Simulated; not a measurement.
## Single-point calculation of AlNi

The run: single-point calculation of AlNi (Pm-3m, 2 atoms in the cell). Method and program: DFT PBEsol, scalar-relativistic, plane waves, PAW, no spin polarisation.

The structure derives from an entry of the Crystallography Open Database.

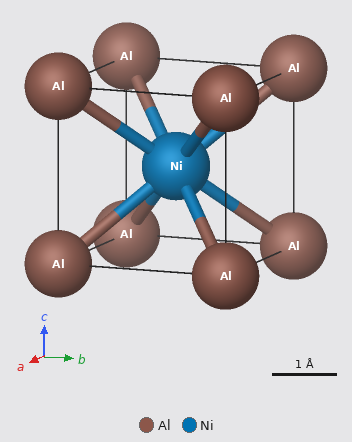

**Figure 1.** The structure (ball-and-stick view of the cell of the calculation, seen slightly off an axis). An atom can appear more than once, as a periodic image. Near neighbours in the periodic cell (some may lie outside the picture): Al has 8 Ni at 2.48 Å; Ni has 8 Al at 2.48 Å.

### Input file
```yaml
crystal:
  lattice:
    - [2.8621655516, 0.0, 0.0]
    - [0.0, 2.8621655516, 0.0]
    - [0.0, 0.0, 2.8621655516]
  atoms:
    - { symbol: Al, position: [0.0, 0.0, 0.0] }
    - { symbol: Ni, position: [0.5, 0.5, 0.5] }
basis:
  ecutwfc: 420
kpoints:
  mp_grid: { grid: [12, 12, 12] }
hamiltonian:
  xc: pbesol
scf:
  occupations: { method: gaussian, width: 0.15 }
output:
  forces: true
  stress: true
  eigenvalues: true
  write_density: true
  write_potential: true
  elf: true
  volumetric_format: npy
```

Run as:
```bash
dft run input.yaml --threads 1 --pin off --max-ram 2560MiB --backend cpu --events-out ev --progress --plain --runs-dir out
```

### Output
```
Engine: dft, x86_64-unknown-linux-gnu
Pseudopotentials: kind: paw
Pseudopotential: Al, paw, valence charge 3, recommended cutoff 420 eV (normal), Al.paw
Pseudopotential: Ni, paw, valence charge 18, recommended cutoff 420 eV (normal), Ni.paw
Functional definition: PBEsol
  exchange = pbesol_x
  correlation = pbesol_c
Crystal: 2 atoms, lattice volume = 23.447 Å³
Basis set: ecut = 420 eV, 461 PW (Γ), exchange–correlation on 40×40×40 points (8 copies of the dense FFT grid, shifted against one another)
Bands: 15, of which v1, the nominal top of the filled ones, is band 11 counted from 1 (10 counted from 0)
Symmetry: 48 space group operations
Space group: Pm-3m (ITA 221), of the structure as read, at distance tolerance 2.9e-5 Å
k-points: 84 of 1728
Non-local potential: Al, projectors of the file, l = 0: 2, l = 1: 2, l = 2: 1
Non-local potential: Ni, projectors of the file, l = 0: 3, l = 1: 2, l = 2: 3, l = 3: 1
PAW form: soft (Blöchl's): semilocal exchange-correlation on the pseudo side does not see the compensation charge
PAW frozen core: Al, regenerated for the run's functional, and the local potential with it (the file was generated under x = pbe(κ = 0.804, μ = 0.2195149727645171), c = pbe(β = 0.06672455060314922))
PAW frozen core: Ni, regenerated for the run's functional, and the local potential with it (the file was generated under x = pbe(κ = 0.804, μ = 0.2195149727645171), c = pbe(β = 0.06672455060314922))
PAW one-centre angular grid: Al, 110 points (default); XC on 64 Gauss nodes
PAW one-centre angular grid: Ni, 590 points (default); XC on 64 Gauss nodes
Initial density: superposition of atomic densities (neutral atoms: chi_scale 0, normalization atom), corrected by the library's trained network
Initial wavefunctions: pseudopotential atomic-orbital guess
Functional: x = pbesol(κ = 0.804, μ = 0.12345679012345678), c = pbesol(β = 0.046)
SCF iter   1: F=—  HF=-6330.873104 eV  |F-HF|=—  |Δ(HF+E_count)|=         —  Δρ=1.92e-2  dr2=5.02e-2  ethr=1.77e-3  ⟨swp⟩=4.5  Hψ=5696  notcnv=0
preconditioner: auto → none  [metal: Δε(μ)=0.069 eV  Ē_g=9.751 eV  σ=0.150 eV  W_gap=0.25  n_scr=6 (ndim 8)  ℏωp=27.6 eV  f_vac=0.000  D(μ)=0.92/eV (n_scr^D=6)  sad-step TF]
SCF iter   2: F=—  HF=-6330.867004 eV  |F-HF|=—  |Δ(HF+E_count)|=   6.10e-3  Δρ=6.61e-3  dr2=6.79e-3  ethr=2.39e-4  ⟨swp⟩=1.7  Hψ=2028  notcnv=0  defer=7
SCF iter   3: F=—  HF=-6330.866232 eV  |F-HF|=—  |Δ(HF+E_count)|=   7.71e-4  Δρ=1.01e-3  dr2=1.74e-4  ethr=3.23e-5  ⟨swp⟩=1.1  Hψ=1238  notcnv=0  defer=11
SCF iter   4: F=—  HF=-6330.866208 eV  |F-HF|=—  |Δ(HF+E_count)|=   2.45e-5  Δρ=7.15e-5  dr2=3.82e-7  ethr=8.29e-7  ⟨swp⟩=1.4  Hψ=1340  notcnv=0  defer=11
SCF iter   5: F=—  HF=-6330.866209 eV  |F-HF|=—  |Δ(HF+E_count)|=   1.25e-6  Δρ=1.05e-5  dr2=1.81e-8  ethr=1.82e-9  ⟨swp⟩=2.0  Hψ=2078  notcnv=0  defer=11
SCF iter   6: F=-6330.866209 eV  HF=-6330.866209 eV  |F-HF|=1.15e-10  |Δ(HF+E_count)|=  9.64e-11  Δρ=7.94e-7  dr2=1.25e-10  ethr=8.62e-11  ⟨swp⟩=6.2  Hψ=6737  notcnv=0
SCF 1 converged in 6 iterations: F = -6330.866209 eV  dr2 = 1.25e-10
  greatest PAW one-centre occupation: 1.001 electrons in one spin orbital (limit 2), on the Ni atom at site 1 (counted from 0), in its partial waves of l = 1
```

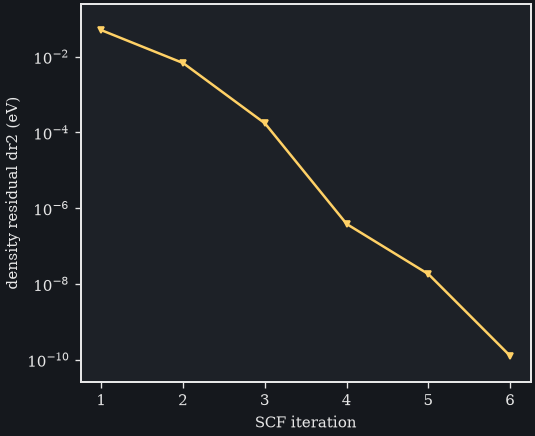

**Figure 2.** Convergence of the self-consistent field: density residual dr2 against the SCF iteration. The residual falls at every step.

```
SCF converged after 6 iterations
Free energy (F): -6330.866209 eV
Harris-Foulkes:  -6330.866209 eV  (|F-HF|=1.15e-10)
Internal energy: -6330.856345 eV  (E = F + TS)
E sigma→0 (E₀):  -6330.861277 eV
Entropy (-TS):   -0.009864 eV (-4.932 meV/atom)
Fermi energy:    14.225890 eV
--- Per-component energies (eV) ---
  E_band       = -331.583802
  E_kinetic    = 312.138494
  E_local      = -4418.798458  (includes V_loc(G=0)·N_el)
  E_nonlocal   = 648.670421
  E_hartree    = 1900.172687
  E_xc         = -125.918268
  E_vxc        = -141.155742  (∫ρ·V_xc dr)
  E_paw        = -2052.761700  (= ΣΔE_a)
  E_vpaw       = -532.785221  (= ΣTr[D̂ρ^β])
  E_aug_tail   = 0.000389  (compensation charges beyond the density's cutoff)
  E_ewald      = -2594.576338
  E_core_change = 0.216428  (= ΣΔE_core)
  E_smearing   = -0.009864  (= −TS)
  E_closure    = -0.000000  (closes the sum)
  Σ components = -6330.866209   (vs F -6330.866209, Δ=0.00e0)
--- Forces (eV/Å), atoms counted from 1 ---
  atom   1  Al     0.00000000     0.00000000     0.00000000
  atom   2  Ni     0.00000000    -0.00000000     0.00000000
  max |Σ_I F_I| component: 1.49e-29 eV/Å
--- Stress (GPa, compression-positive) ---
        0.065566       0.000000       0.000000
        0.000000       0.065566       0.000000
        0.000000       0.000000       0.065566
  P = ⅓ Tr σ = 0.0656 GPa (0.656 kbar)
--- Band table (eV; the first three rows and the last of 84) ---
  k-point 0: bands = ["-88.8548", "-49.4027", "-49.4027", "-49.4027", "2.8893", "10.8497", "10.8497", "12.6170", "12.6170", "12.6170", "19.7445", "19.7445", "19.7445", "22.3691", "22.3691"]
  k-point 1: bands = ["-88.8547", "-49.4044", "-49.4026", "-49.4026", "3.0190", "10.8395", "10.8808", "12.5597", "12.5597", "12.6232", "18.5005", "19.9156", "19.9156", "22.3736", "23.4815"]
  k-point 2: bands = ["-88.8544", "-49.4091", "-49.4023", "-49.4023", "3.4056", "10.7624", "10.9670", "12.4108", "12.4108", "12.6401", "16.6271", "20.4070", "20.4070", "22.3868", "24.9086"]
  k-point 83: bands = ["-88.8501", "-49.4234", "-49.4234", "-49.4234", "9.9846", "9.9846", "9.9846", "13.1939", "13.1939", "16.1205", "16.1205", "16.1205", "18.0722", "18.7582", "18.7582"]
```

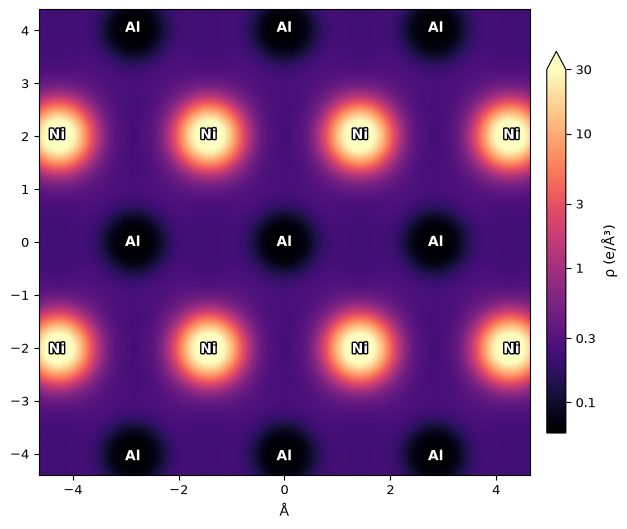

**Figure 3.** Valence electron density on the (011̄) plane of the conventional cell. The section cuts through Al and Ni sites. Al–Ni (2.48 Å): ρ is about 0.31 e/Å³ halfway. Away from the nuclei the density in this plane falls to 0.22 e/Å³ at its lowest. Core electrons are frozen (PAW), so the fields are smoothed inside the atomic spheres.

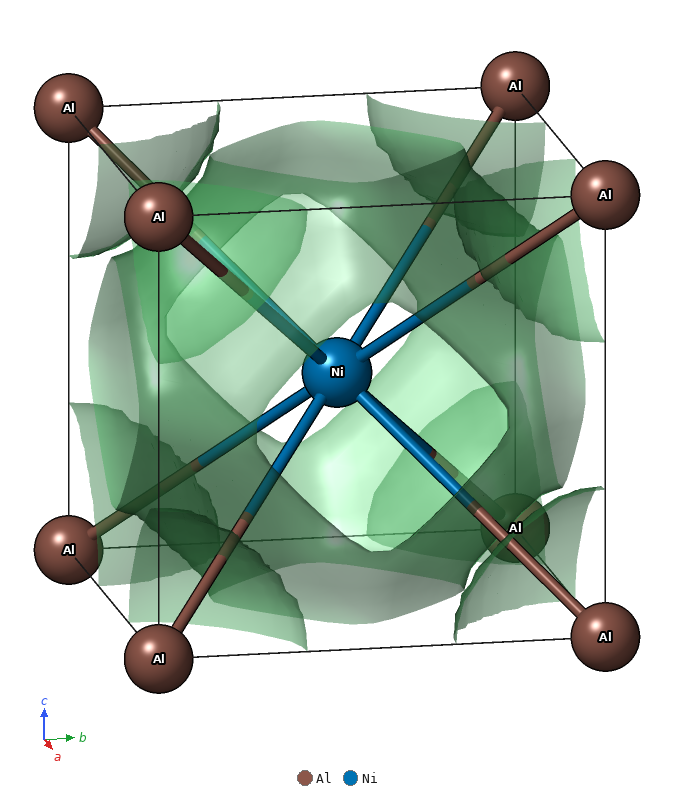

**Figure 4.** Isosurface of the ELF at 0.45 (green), seen slightly off an axis. Only the valence region is drawn (cores and ρ < 0.01 e/Å³ removed). Sticks mark near contacts. The outline is the cell set on symmetry axes. Values along the shortest contacts: Al–Ni (2.48 Å): the ELF is about 0.40 at the midpoint, which marks nearly free electrons, as in a simple metal.

### Key numbers

| quantity | value |
| --- | --- |
| outcome | converged |
| space group (tolerance 0.01 Å) | Pm-3m (221) |
| electrons treated | 21 |
| free energy | −6330.8662 eV |
| Fermi energy | 14.226 eV |
| gap on the k-point mesh | none (metallic) |
| pressure | 0.07 GPa |
| largest force (length of the vector) | under 0.001 eV/Å |
| hardware | 1 thread of Intel Xeon @ 2.50GHz (Skylake/Cascade Lake), 192 GiB of memory available, shared host |
| wall time | 3.9 s |
| peak memory | 0.37 GiB |

### Notes

The run has no spin polarisation, so a magnetic state may lie lower.
